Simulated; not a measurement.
# Run report: Si6O, geometry relaxation (part 1 of 3)

The run: geometry relaxation of Si6O (slab, 7 atoms in the cell). Method and program: DFT PBEsol, scalar-relativistic, plane waves, PAW, spin-polarised.

The structure derives from a Materials Project entry. The input holds or restrains some coordinates. Forces given for the steps count only the free coordinates. It belongs to a series of runs on one base structure; here: O put at a bridge Si-Si site. Figures and captions count atoms from 1; the log counts them from 0 in places.

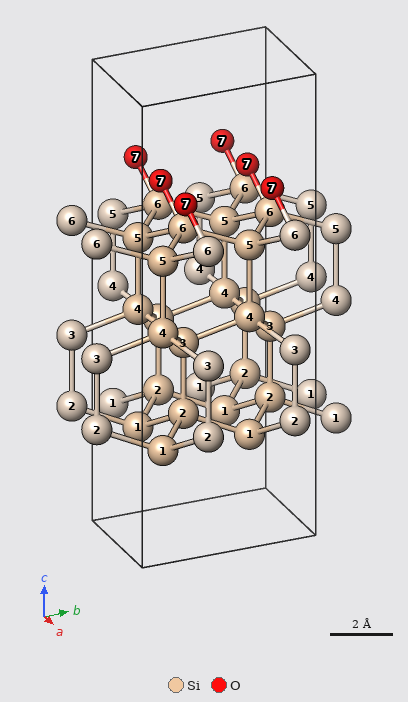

Fig. 1: The input geometry (ball-and-stick view of the 2 × 2 repeat of the cell, with the vacuum cut short, seen slightly off an axis; neighbours outside the cell are drawn fainter; atoms are numbered from 1 in the order of the input). An atom can appear more than once, as a periodic image.

Input
```yaml
crystal:
  lattice:
    - [3.8248883505, 0.0, 0.0]
    - [-1.9124441753, 3.3124504782, 0.0]
    - [0.0, 0.0, 26.1211317429]
  atoms:
    - { symbol: Si, position: [0.6666666667, 0.3333333333, 0.3254070338] }
    - { symbol: Si, position: [0.3333333333, 0.6666666667, 0.3559122529] }
    - { symbol: Si, position: [0.3333333333, 0.6666666667, 0.44646421] }
    - { symbol: Si, position: [0.6666666667, 0.3333333333, 0.4756407821] }
    - { symbol: Si, position: [0.6666666667, 0.3333333333, 0.5672641016] }
    - { symbol: Si, position: [0.3333333333, 0.6666666667, 0.5929366605] }
    - { symbol: O, position: [0.0, 0.5, 0.6465331131], spin: 2.0 }
basis:
  ecutwfc: 420
kpoints:
  mp_grid: { grid: [9, 9, 1] }
hamiltonian:
  xc: pbesol
scf:
  occupations: { method: gaussian, width: 0.05 }
output:
  forces: true
  eigenvalues: true
  populations: true
  write_density: true
  write_potential: true
  elf: true
  volumetric_format: npy
magnetization:
  spin_polarized: true
relax:
  adjacent_minimum: "off"
  f_tol: 0.03
  max_steps: 70
  constraints: [{ sites: [0, 1, 2] }]
efield:
  axis: 3
  dipole_correction: true
  ramp_width: 0.04
```

Machine: 1 thread of Intel Xeon @ 2.90GHz (Ice Lake), 192 GiB of memory available, shared host.

Launched with:
```bash
dft run input.yaml --threads 1 --pin off --max-ram 2560MiB --backend cpu --events-out ev --progress --plain --runs-dir out
```

Log
```
Engine: dft, x86_64-unknown-linux-gnu
Pseudopotentials: kind: paw
Pseudopotential: Si, paw, valence charge 4, recommended cutoff 420 eV (normal), Si.paw
Pseudopotential: O, paw, valence charge 6, recommended cutoff 420 eV (normal), O.paw
Functional definition: PBEsol
  exchange = pbesol_x
  correlation = pbesol_c
Crystal: 7 atoms, lattice volume = 330.948 Å³
Basis set: ecut = 420 eV, 6459 PW (Γ), exchange–correlation on 54×54×360 points (8 copies of the dense FFT grid, shifted against one another)
Bands: 23, of which v1, the nominal top of the filled ones, is band 15 counted from 1 (14 counted from 0)
Symmetry: 2 space group operations
k-points: 25 of 81 (time reversal used)
Non-local potential: Si, projectors of the file, l = 0: 2, l = 1: 2, l = 2: 2
Non-local potential: O, projectors of the file, l = 0: 2, l = 1: 2, l = 2: 1
PAW form: soft (Blöchl's): semilocal exchange-correlation on the pseudo side does not see the compensation charge
PAW frozen core: Si, regenerated for the run's functional, and the local potential with it (the file was generated under x = pbe(κ = 0.804, μ = 0.2195149727645171), c = pbe(β = 0.06672455060314922))
PAW frozen core: O, regenerated for the run's functional, and the local potential with it (the file was generated under x = pbe(κ = 0.804, μ = 0.2195149727645171), c = pbe(β = 0.06672455060314922))
PAW one-centre angular grid: Si, 110 points (default); XC on 64 Gauss nodes
PAW one-centre angular grid: O, 110 points (default); XC on 64 Gauss nodes
Initial density: superposition of atomic densities (neutral atoms: chi_scale 0, normalization atom)
Starting moments: Σ|m| = 2 μB on 1 of 7 sites
Initial wavefunctions: pseudopotential atomic-orbital guess
Functional: x = pbesol(κ = 0.804, μ = 0.12345679012345678), c = pbesol(β = 0.046)
SCF iter   1: F=—  HF=-4287.621600 eV  |F-HF|=—  |Δ(HF+E_count)|=         —  Δρ=5.05e-2 (↑1.81e-2 ↓5.05e-2)  dr2=2.94e1  dr2_m=2.47e0  M=0.000 μB ∫|m|=0.546 μB  β_m=0.30  ethr=3.10e-3  p=-0.000 e·Å  D=-2.65e-7 V/Å  ΔV_dip=0.00 eV  dr2_dipole=1.27e1  V_vac-E_F(+/−)=6.76/6.76 eV  ⟨swp⟩=10.9  Hψ=8624  notcnv=0
efield: sawtooth ramp at fractional position 0.9660 (placed from the atoms, in the widest stretch of the axis that holds none; the zero of the levels goes with the place), width 0.0400; the density the first Hamiltonian is built on has a dipole p = -0.000 e·Å; the dipole correction subtracts the counter field D = -2.65e-7 V/Å, which shifts the + side's vacuum level by +0.00 eV against the − side's; the planar-averaged density in the ramp window peaks in size at 7.5e-7 e/Å³
preconditioner: auto → none  [insulator: Δε(μ)=0.164 eV  Ē_g=8.111 eV  σ=0.050 eV  W_gap=0.98  n_scr=14 (ndim 8)  ℏωp=10.8 eV  f_vac=0.540  D(μ)=0.04/eV (n_scr^D=0)  ε∞_Penn≈2.8]
SCF iter   2: F=—  HF=-4450.423287 eV  |F-HF|=—  |Δ(HF+E_count)|=    1.63e2  Δρ=1.27e-1 (↑1.27e-1 ↓9.65e-2)  dr2=5.14e3  dr2_m=9.71e-1  M=0.455 μB ∫|m|=0.717 μB  β_m=0.30  ethr=3.10e-3  p=-2.048 e·Å  D=-1.12e0 V/Å  ΔV_dip=29.25 eV  dr2_dipole=3.90e3  V_vac-E_F(+/−)=24.45/-4.80 eV  ⟨swp⟩=21.3  Hψ=18144  notcnv=0  defer=182  κ⁻¹=1.0e0(r=1)
preconditioner: auto → LDOS  [metal: Δε(μ)=0.005 eV  Ē_g=7.796 eV  σ=0.050 eV  W_gap=0.06  n_scr=14 (ndim 8)  ℏωp=10.9 eV  f_vac=0.546  D(μ)=6.73/eV (n_scr^D=32)]
spin=Collinear: LDOS preconditioning applied to the charge; magnetization (m = ρ↑ − ρ↓) channel mixes plain (no charge-response kernel on spin).
SCF iter   3: F=—  HF=-4286.700837 eV  |F-HF|=—  |Δ(HF+E_count)|=    1.64e2  Δρ=2.80e-2 (↑1.01e-2 ↓2.80e-2)  dr2=6.15e0  dr2_m=6.85e-1  M=0.269 μB ∫|m|=0.547 μB  β_m=0.30  ethr=3.10e-3  p=-0.096 e·Å  D=-5.23e-2 V/Å  ΔV_dip=1.37 eV  dr2_dipole=1.64e0  V_vac-E_F(+/−)=7.68/6.32 eV  ⟨swp⟩=10.7  Hψ=8958  notcnv=0  defer=127  κ⁻¹=3.8e-5(r=2)
SCF iter   4: F=—  HF=-4286.342032 eV  |F-HF|=—  |Δ(HF+E_count)|=   3.59e-1  Δρ=1.14e-2 (↑1.08e-2 ↓1.14e-2)  dr2=7.11e0  dr2_m=2.09e-1  M=0.432 μB ∫|m|=0.674 μB  β_m=0.30  ethr=3.10e-3  p=-0.202 e·Å  D=-1.10e-1 V/Å  ΔV_dip=2.89 eV  dr2_dipole=2.74e0  V_vac-E_F(+/−)=8.19/5.32 eV  ⟨swp⟩=5.2  Hψ=2947  notcnv=0  defer=111  κ⁻¹=9.3e-6(r=3)
SCF iter   5: F=—  HF=-4286.565367 eV  |F-HF|=—  |Δ(HF+E_count)|=   2.23e-1  Δρ=2.13e-2 (↑6.92e-3 ↓2.13e-2)  dr2=1.33e1  dr2_m=3.13e-1  M=0.036 μB ∫|m|=0.375 μB  β_m=0.30  ethr=3.10e-3  p=-0.188 e·Å  D=-1.03e-1 V/Å  ΔV_dip=2.68 eV  dr2_dipole=6.38e0  V_vac-E_F(+/−)=7.16/4.49 eV  ⟨swp⟩=6.8  Hψ=2436  notcnv=0  defer=123  κ⁻¹=7.0e-6(r=4)
SCF iter   6: F=—  HF=-4286.161123 eV  |F-HF|=—  |Δ(HF+E_count)|=   4.04e-1  Δρ=7.75e-3 (↑5.15e-3 ↓7.75e-3)  dr2=1.15e0  dr2_m=9.25e-2  M=0.231 μB ∫|m|=0.561 μB  β_m=0.30  ethr=3.10e-3  p=-0.247 e·Å  D=-1.35e-1 V/Å  ΔV_dip=3.53 eV  dr2_dipole=5.04e-1  V_vac-E_F(+/−)=7.64/4.12 eV  ⟨swp⟩=3.8  Hψ=2206  notcnv=0  defer=111  κ⁻¹=6.7e-7(r=5)
SCF iter   7: F=—  HF=-4286.184175 eV  |F-HF|=—  |Δ(HF+E_count)|=   2.31e-2  Δρ=6.79e-3 (↑3.67e-3 ↓6.79e-3)  dr2=1.18e0  dr2_m=5.47e-2  M=0.188 μB ∫|m|=0.568 μB  β_m=0.30  ethr=3.10e-3  p=-0.220 e·Å  D=-1.20e-1 V/Å  ΔV_dip=3.14 eV  dr2_dipole=5.59e-1  V_vac-E_F(+/−)=7.75/4.61 eV  ⟨swp⟩=1.1  Hψ=1113  notcnv=0  defer=110  κ⁻¹=1.9e-7(r=6)
SCF iter   8: F=—  HF=-4286.177185 eV  |F-HF|=—  |Δ(HF+E_count)|=   6.99e-3  Δρ=2.83e-3 (↑2.83e-3 ↓2.71e-3)  dr2=1.18e-2  dr2_m=2.23e-2  M=0.219 μB ∫|m|=0.630 μB  β_m=1.00  ethr=3.10e-3  p=-0.209 e·Å  D=-1.15e-1 V/Å  ΔV_dip=2.99 eV  dr2_dipole=2.66e-3  V_vac-E_F(+/−)=7.95/4.96 eV  ⟨swp⟩=1.0  Hψ=1040  notcnv=0  defer=110  κ⁻¹=5.0e-8(r=7)
SCF iter   9: F=—  HF=-4286.194897 eV  |F-HF|=—  |Δ(HF+E_count)|=   1.77e-2  Δρ=1.26e-3 (↑1.14e-3 ↓1.26e-3)  dr2=1.91e-2  dr2_m=3.25e-3  M=0.098 μB ∫|m|=0.719 μB  β_m=0.30  ethr=3.94e-5  p=-0.205 e·Å  D=-1.12e-1 V/Å  ΔV_dip=2.93 eV  dr2_dipole=7.17e-3  V_vac-E_F(+/−)=7.95/5.02 eV  ⟨swp⟩=4.6  Hψ=2665  notcnv=0  defer=116  κ⁻¹=1.9e-8(r=8)
SCF iter  10: F=—  HF=-4286.198688 eV  |F-HF|=—  |Δ(HF+E_count)|=   3.79e-3  Δρ=1.19e-3 (↑1.10e-3 ↓1.19e-3)  dr2=2.18e-2  dr2_m=2.97e-3  M=0.052 μB ∫|m|=0.758 μB  β_m=0.42  ethr=3.94e-5  p=-0.202 e·Å  D=-1.11e-1 V/Å  ΔV_dip=2.89 eV  dr2_dipole=8.44e-3  V_vac-E_F(+/−)=7.95/5.05 eV  ⟨swp⟩=1.2  Hψ=1182  notcnv=0  defer=111
Mixer restart at iter 10: flushing history
spin-set hold released at iteration 10 (site moments contracting): the magnetisation degrees of freedom join the quasi-Newton model from the next iteration; the mixer history was flushed
SCF iter  11: F=—  HF=-4286.203167 eV  |F-HF|=—  |Δ(HF+E_count)|=   4.48e-3  Δρ=1.08e-3 (↑9.73e-4 ↓1.08e-3)  dr2=5.73e-3  dr2_m=2.80e-3  M=-0.013 μB ∫|m|=0.818 μB  β_m=0.65  ethr=3.94e-5  p=-0.205 e·Å  D=-1.12e-1 V/Å  ΔV_dip=2.92 eV  dr2_dipole=1.67e-3  V_vac-E_F(+/−)=7.94/5.01 eV  ⟨swp⟩=1.1  Hψ=1083  notcnv=0  defer=111
density mixer auto → msr1: a metal under ldos (density of states about μ 0.92 of a free-electron gas's, 14 screened modes)
SCF iter  12: F=—  HF=-4286.217646 eV  |F-HF|=—  |Δ(HF+E_count)|=   1.45e-2  Δρ=7.13e-4 (↑7.13e-4 ↓6.76e-4)  dr2=2.64e-3  dr2_m=1.42e-3  M=-0.131 μB ∫|m|=0.972 μB  β_m=0.82  ethr=1.91e-5  p=-0.211 e·Å  D=-1.15e-1 V/Å  ΔV_dip=3.01 eV  dr2_dipole=1.30e-3  V_vac-E_F(+/−)=7.92/4.91 eV  ⟨swp⟩=2.7  Hψ=1969  notcnv=0  defer=111
SCF iter  13: F=—  HF=-4286.224146 eV  |F-HF|=—  |Δ(HF+E_count)|=   6.50e-3  Δρ=5.43e-4 (↑5.43e-4 ↓4.71e-4)  dr2=2.51e-3  dr2_m=7.34e-4  M=-0.152 μB ∫|m|=1.083 μB  β_m=0.91  ethr=8.79e-6  p=-0.214 e·Å  D=-1.17e-1 V/Å  ΔV_dip=3.06 eV  dr2_dipole=8.61e-4  V_vac-E_F(+/−)=7.92/4.86 eV  ⟨swp⟩=2.9  Hψ=2124  notcnv=0  defer=113
SCF iter  14: F=—  HF=-4286.227028 eV  |F-HF|=—  |Δ(HF+E_count)|=   2.88e-3  Δρ=3.07e-4 (↑2.88e-4 ↓3.07e-4)  dr2=1.38e-3  dr2_m=2.18e-4  M=-0.153 μB ∫|m|=1.182 μB  β_m=0.96  ethr=8.38e-6  p=-0.216 e·Å  D=-1.18e-1 V/Å  ΔV_dip=3.08 eV  dr2_dipole=3.14e-4  V_vac-E_F(+/−)=7.90/4.82 eV  ⟨swp⟩=2.4  Hψ=1993  notcnv=0  defer=114
SCF iter  15: F=—  HF=-4286.227619 eV  |F-HF|=—  |Δ(HF+E_count)|=   5.91e-4  Δρ=1.43e-4 (↑1.10e-4 ↓1.43e-4)  dr2=5.76e-4  dr2_m=9.53e-6  M=-0.147 μB ∫|m|=1.239 μB  β_m=0.86  ethr=4.61e-6  p=-0.216 e·Å  D=-1.18e-1 V/Å  ΔV_dip=3.09 eV  dr2_dipole=4.08e-7  V_vac-E_F(+/−)=7.88/4.79 eV  ⟨swp⟩=2.3  Hψ=1950  notcnv=0  defer=112
SCF iter  16: F=—  HF=-4286.227606 eV  |F-HF|=—  |Δ(HF+E_count)|=   1.30e-5  Δρ=5.76e-5 (↑5.43e-5 ↓5.76e-5)  dr2=8.01e-5  dr2_m=6.05e-7  M=-0.146 μB ∫|m|=1.242 μB  β_m=0.78  ethr=1.92e-6  p=-0.216 e·Å  D=-1.18e-1 V/Å  ΔV_dip=3.08 eV  dr2_dipole=9.56e-6  V_vac-E_F(+/−)=7.88/4.79 eV  ⟨swp⟩=2.4  Hψ=1754  notcnv=0  defer=111
SCF iter  17: F=—  HF=-4286.227627 eV  |F-HF|=—  |Δ(HF+E_count)|=   2.08e-5  Δρ=1.41e-5 (↑1.41e-5 ↓1.18e-5)  dr2=3.27e-6  dr2_m=2.56e-7  M=-0.148 μB ∫|m|=1.244 μB  β_m=0.76  ethr=7.50e-8  p=-0.216 e·Å  D=-1.18e-1 V/Å  ΔV_dip=3.08 eV  dr2_dipole=2.66e-8  V_vac-E_F(+/−)=7.87/4.79 eV  ⟨swp⟩=27.7  Hψ=17813  notcnv=0
SCF iter  18: F=-4286.227635 eV  HF=-4286.227634 eV  |F-HF|=6.95e-7  |Δ(HF+E_count)|=   7.86e-6  Δρ=4.85e-6 (↑4.53e-6 ↓4.85e-6)  dr2=3.04e-7  dr2_m=5.18e-8  M=-0.148 μB ∫|m|=1.243 μB  ethr=1.09e-8  p=-0.216 e·Å  D=-1.18e-1 V/Å  ΔV_dip=3.08 eV  dr2_dipole=9.08e-8  V_vac-E_F(+/−)=7.87/4.79 eV  ⟨swp⟩=14.5  Hψ=10369  notcnv=0
SCF 1 converged in 18 iterations: F = -4286.227635 eV  dr2 = 3.04e-7
  greatest PAW one-centre occupation: 0.879 electrons in one spin orbital (limit 2), on the O atom at site 6 (counted from 0), in its partial waves of l = 0
relax step   1: F+E_penalty+E_count = -4286.22763511 eV  Δ(F+E_penalty+E_count) = +0.000e0 eV  max|allowed force component| = 3.862e0 eV/Å  Δτ_max = 0.0000 Å  (18 SCF iters, dr2 threshold 2.25e-5 eV, accepted)
Initial density: handed on by an earlier stage of this run
Starting moments: Σ|m| = 2 μB on 1 of 7 sites; this step starts from the density that it was given
Initial wavefunctions: those handed on with the density
```

Cost: the PBEsol relaxation behind this (7 atoms in its input) needed 16 min (wall time) on one thread of Intel Xeon Platinum 8375C (Ice Lake). The machine was shared, so the time is rough. The program was a development build.
